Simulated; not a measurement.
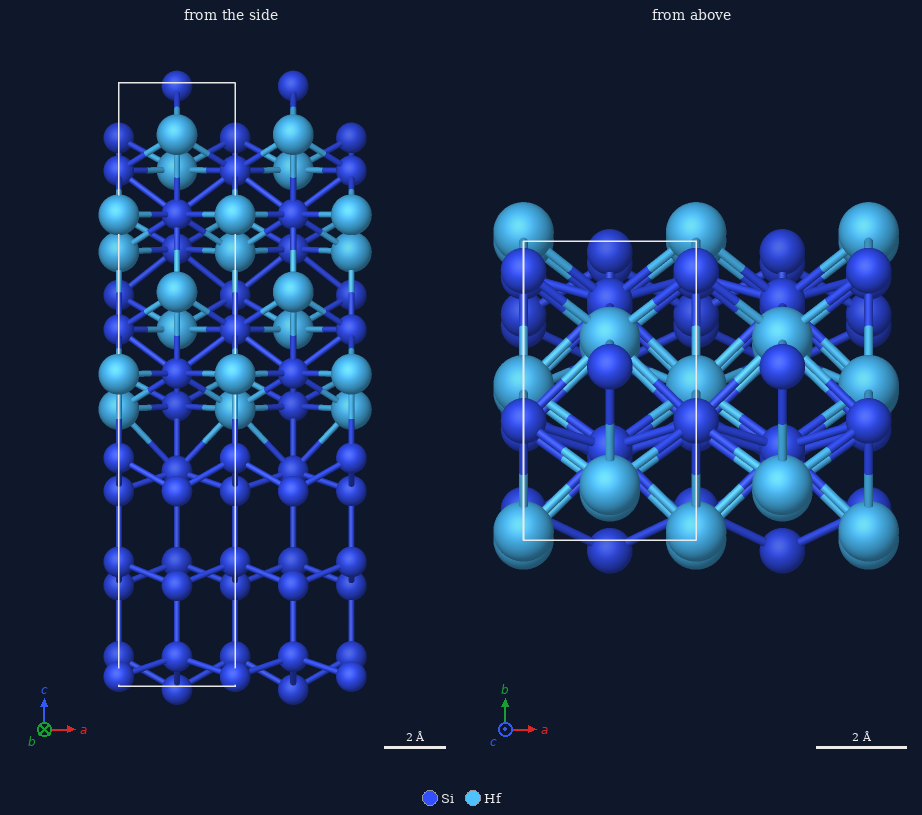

A ball-and-stick picture of a periodic stack of two materials, seen from the side and from above; the box is the simulation cell in a reduced setting, and 2×1 cells are drawn in the plane (a layer on the cell's face shows at both ends).

### Name the layers and the planes on which they meet.

Si (1 1 1) (Fd-3m, 12 atoms) and HfSi (0 0 1) (Pnma, 16 atoms).

### Give the in-plane cell and the period of the stack.

The in-plane vectors are 3.85 and 6.67 Å long, those of Si, to which HfSi is strained; the stack repeats after 20.0 Å.

The atoms and the stacking vector were relaxed with the program, DFT r2SCAN, scalar-relativistic, plane waves, PAW, the in-plane cell held. The two parents, named as they started, are listed structures, not always the stable forms, and thin layers can change their stacking on relaxation.

Cost: a run of the r2SCAN cell relaxation behind this (28 atoms in its input) took 53 min of wall time on 8 threads of Arm Neoverse V1, with a peak memory of 6.7 GiB. The host was shared, and the program was a development build.
